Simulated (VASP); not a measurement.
# Lattice of La3In across functionals and dispersion corrections, part 3 of 3

Which functional gives the lattice of La3In as experiment finds it, and is a dearer one worth its cost? LASPH is on for some levels and off for others; the table marks which. The start is a cell from a database of measured crystal structures.

VASP 6.6.1, plane waves and PAW; the level of theory is named at each step.

Still holding for the runs below: The k-mesh is coarse for a metal.

So far. Step 4 (Relaxation with PBE): It ends at 32.68 Å³/atom, -0.6 % from the start, with 0.03 GPa left. The conventional cell has a = 5.075 Å. Step 5 (Relaxation with r2SCAN): It ends at 32.60 Å³/atom, -0.8 % from the start, with 0.00 GPa left. The conventional cell has a = 5.071 Å.

## Step 6: Relaxation with PBEsol + D3(BJ)

This step: PBEsol with D3(BJ); plane waves and PAW (La, In_d) (VASP 6.6.1).

A dispersion term adds the long-range attraction that semilocal functionals lack. D3 with Becke-Johnson damping keeps a finite attraction at short range.

INCAR reads:

```
SYSTEM = La3In
PREC = Accurate
ENCUT = 520
EDIFF = 1E-06
NELM = 100
ISMEAR = -1
SIGMA = 0.05
LREAL = .FALSE.
ALGO = Normal
GGA = PS
IVDW = 12
NBANDS = 29
LORBIT = 11
LWAVE = .FALSE.
LCHARG = .FALSE.
KPAR = 2
IBRION = 2
NSW = 60
ISIF = 3
EDIFFG = -0.01
```

POSCAR reads:

```
La3In
1.0
    5.0854000000      0.0000000000      0.0000000000
    0.0000000000      5.0854000000      0.0000000000
    0.0000000000      0.0000000000      5.0854000000
La In
3 1
Direct
    0.0000000000      0.5000000000      0.5000000000
    0.5000000000      0.0000000000      0.5000000000
    0.5000000000      0.5000000000      0.0000000000
    0.0000000000      0.0000000000      0.0000000000
```

KPOINTS reads:

```
Automatic mesh
0
Gamma
4 4 4
0 0 0
```

Potentials, in the order of the species: La and In_d (PBE family, release 64).

Started as:

```sh
mpirun -np 2 vasp_std
```

Log:

```text
[banner, memory and clock lines left out]
running    2 mpi-ranks, on    1 nodes
[...]
[... a notice as in an earlier step ...]

 LDA part: xc-table for (Slater+PW92), standard interpolation
 POSCAR, INCAR and KPOINTS ok, starting setup
[...]
entering main loop
       N       E                     dE             d eps       ncg     rms          rms(c)
[... 16 cycles as in an earlier step ...]
   1 F= -.22176167E+02 E0= -.22141587E+02  d E =-.221762E+02
[...]
N       E                     dE             d eps       ncg     rms          rms(c)
DAV:   1    -0.282998622175E+02   -0.80755E+01   -0.24129E+02   635   0.146E+02    0.167E+01
DAV:   2    -0.217938653747E+02    0.65060E+01   -0.27642E+01   825   0.746E+01    0.665E+00
DAV:   3    -0.201228316624E+02    0.16710E+01   -0.68960E+00   775   0.240E+01    0.251E+00
DAV:   4    -0.201433220534E+02   -0.20490E-01   -0.94742E-01  1003   0.770E+00    0.124E+00
[...]
DAV:  12    -0.201618969184E+02   -0.50705E-05   -0.52637E-05   904   0.499E-02    0.481E-03
DAV:  13    -0.201618985976E+02   -0.16792E-05   -0.13355E-05   920   0.248E-02    0.169E-03
DAV:  14    -0.201618987923E+02   -0.19468E-06   -0.13045E-06   529   0.134E-02
   2 F= -.22451034E+02 E0= -.22420973E+02  d E =-.274867E+00
 trial-energy change:   -0.274867  1 .order   -0.247248   -0.642165    0.147670
 step:   0.8411(harm=  0.8130)  dis= 0.00000  next Energy=   -22.462657 (dE=-0.286E+00)
[...]
N       E                     dE             d eps       ncg     rms          rms(c)
DAV:   1    -0.204342199362E+02   -0.27232E+00   -0.64949E+00   674   0.262E+01    0.246E+00
DAV:   2    -0.202759680766E+02    0.15825E+00   -0.66483E-01   879   0.127E+01    0.113E+00
DAV:   3    -0.202332500585E+02    0.42718E-01   -0.30723E-01   830   0.556E+00    0.428E-01
DAV:   4    -0.202327501097E+02    0.49995E-03   -0.25782E-02  1022   0.176E+00    0.208E-01
[...]
DAV:   8    -0.202325094125E+02   -0.10308E-04   -0.54808E-05  1027   0.628E-02    0.122E-02
DAV:   9    -0.202325114742E+02   -0.20617E-05   -0.32873E-05   875   0.361E-02    0.568E-03
DAV:  10    -0.202325114248E+02    0.49417E-07   -0.65827E-06   902   0.198E-02
   3 F= -.22463380E+02 E0= -.22432770E+02  d E =-.287213E+00
[...]
reached required accuracy - stopping structural energy minimisation
```

Wall time 88 s (2 MPI ranks of AMD EPYC 7R43, shared host); peak memory 0.49 GiB; 2.9 min of CPU time.

OUTCAR, selected parts (step 6):

```text
 Edisp (eV)   -2.28914

 Edisp (eV)   -2.23087

  Total       0.00979     0.00979     0.00979    -0.00000    -0.00000    -0.00000
  in kB       0.13598     0.13598     0.13598    -0.00000    -0.00000    -0.00000
  external pressure =        0.14 kB  Pullay stress =        0.00 kB

 POSITION                                       TOTAL-FORCE (eV/Angst)
 -----------------------------------------------------------------------------------
     -0.00000      2.43404      2.43404        -0.000000     -0.000000      0.000000
      2.43404     -0.00000      2.43404        -0.000000     -0.000000      0.000000
      2.43404      2.43404      0.00000         0.000000      0.000000      0.000000
      0.00000      0.00000      0.00000         0.000000      0.000000      0.000000
 -----------------------------------------------------------------------------------
    total drift:                                0.000000     -0.000000     -0.000000

  FREE ENERGIE OF THE ION-ELECTRON SYSTEM (eV)
  ---------------------------------------------------
  free  energy   TOTEN  =       -22.4633800081 eV

  energy  without entropy=      -22.4021603634  energy(sigma->0) =      -22.43277019

[... 2 parts as in an earlier step ...]

[... 2 further parts left out ...]
[key lines of the parts left out:]
E-fermi :   9.3005
```

Dispersion corrections of this kind ignore metallic screening and tend to overbind metals.

It ends at 28.84 Å³/atom, -12.3 % from the start, with 0.01 GPa left. The conventional cell has a = 4.868 Å. That is far more than a functional's usual error. Against plain PBEsol, the dispersion term moves a by -2.1 %.

## Step 7: The cells as a table

This step: relaxed cells at several levels; plane waves and PAW (VASP 6.6.1).

This step runs nothing: it gathers the runs above.

Lengths are those of the conventional cell; cost is the wall time of each run, as given at its step, times its ranks, without the set-up around it; LASPH differs between rows, which moves results and costs too. Results by level, by row:

```tsv
level	volume (Å³/atom)	change from the start (%)	a (Å)	cost (core minutes)	LASPH
PBEsol	30.69	-6.7	4.97	3.67	off
LDA	29.62	-9.9	4.911	2.67	off
PBE	32.68	-0.6	5.075	1.73	off
r2SCAN	32.6	-0.8	5.071	8.97	on
PBEsol + D3(BJ)	28.84	-12.3	4.868	2.93	off
```

## Step 8: Summary of results

```
volume, PBEsol          : 30.69 Å³/atom
volume, LDA             : 29.62 Å³/atom
volume, PBE             : 32.68 Å³/atom
volume, r2SCAN          : 32.60 Å³/atom
volume, PBEsol + D3(BJ) : 28.84 Å³/atom
```

**Reading.** For La3In the levels give volumes between 28.84 Å³/atom (PBEsol + D3(BJ)) and 32.68 Å³/atom (PBE), a spread of 13.3 %, while the cost of the finished runs spans a factor of 5.2. Within 1 % of experiment on every length: PBE and r2SCAN. The nearest, PBE, is among the cheap ones. Thermal and zero-point expansion, often some tenths of a per cent in length, bear on this order: with the measured lengths lowered by an assumed 0.4 % the nearest becomes r2SCAN. The costs hold the number of ionic steps as well as the price of the functional. Adding D3(BJ) to PBEsol changes the volume by -6.0 % (a by -2.1 %). Pairwise corrections of the D and TS kind ignore the screening in a metal, so they may overbind here. Within 0.02 Å all end in space group Pm-3m; the runs can't lower the symmetry of the start. The k-sampling is coarse for a metal, so the Fermi level, pressures and the shape of the cell carry errors. LASPH is on for some levels and off for others, so differences between them are not the functional's alone. Each is a single relaxation on the plane waves of the start cell, so larger changes of volume carry a basis-set error that was not tested here.

Comparison with the measured values:

```
              quantity  measured          PBEsol             LDA             PBE          r2SCAN  PBEsol + D3(BJ)
lattice constant a (Å)    5.0785  4.970 (-2.1 %)  4.911 (-3.3 %)  5.075 (-0.1 %)  5.071 (-0.1 %)   4.868 (-4.1 %)
```

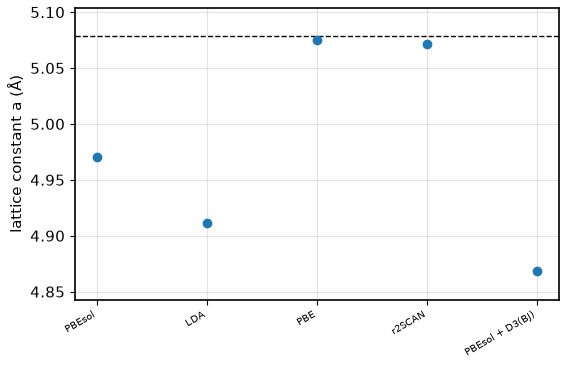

The lattice constant a by level; the dashed line is the measured value.

Measured values from arxiv:2410.10443 (2024).

How well it matches: For the lattice constant a, of the levels listed nearest comes PBE (-0.1 %, good agreement) and farthest PBEsol + D3(BJ) (-4.1 %, a clear miss). The grades are ours: good and fair within 0.7 and 1.5 % for the lattice constant a. Zero-point motion and thermal expansion are not in the computed lattice constants.

[Lines on the potential files, build, host, timing and source positions are cut from VASP's logs without a mark.]

[Logs are printed without paths, hosts, clocks, repeated set-up lines and the standing remarks that a program may print on its own settings, such as how far it seeks lower states.]

[Hosts, paths, dates, database ids (printed as entryN), source tags and the programs' standing remarks are cut or masked in the printed files.]

[A measured line is paired with the nearest computed mode of its activity, which favours agreement.]

[In band tables of VASP the shares of atoms and orbitals are scaled to a sum of 1 inside the atoms' spheres.]
